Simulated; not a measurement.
# Which band structure is which?

WO₂ and WTe₂ in single layers of one structure, both from a PBE calculation by the program. They differ in one element alone, O and Te, which stand in one column of the periodic table. Each panel has its zero at its own valence-band top.

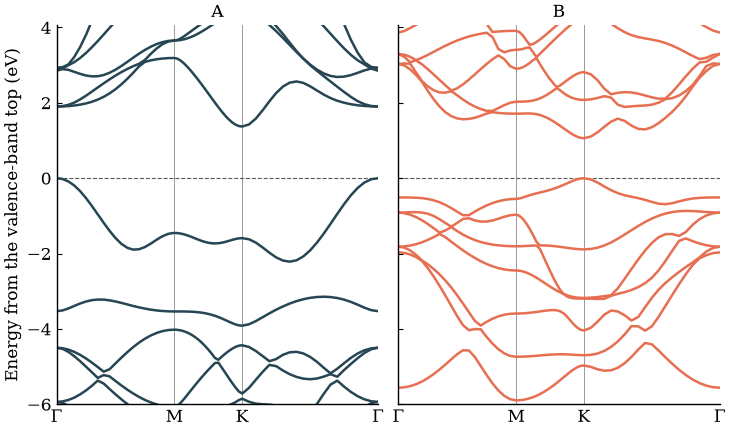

**Which panel shows which compound? The gap falls down the column in these runs.**

A is WO₂ and B is WTe₂.

```
compound  a (Å)  gap on the path (eV)      kind  valence top  conduction bottom
     WO₂   2.83                  1.37  indirect            Γ                  K
    WTe₂   3.56                  1.06    direct            K                  K
```

WO₂ is indirect and WTe₂ is direct. Spin–orbit coupling is left out, which matters most for the heaviest of them.

Measured cost of the runs behind these results (SCF and bands, PBE, 3 atoms, cutoff 420 eV), on shared hosts:

| formula | k-mesh | hardware | wall time |
| --- | --- | --- | --- |
| WO2 | 11×11×1 | 4 threads of Arm Neoverse N1 | 8.8 s |
| Te2W | 9×9×1 | 4 threads of Intel Xeon Platinum 8488C (Sapphire Rapids) | 4.1 s |
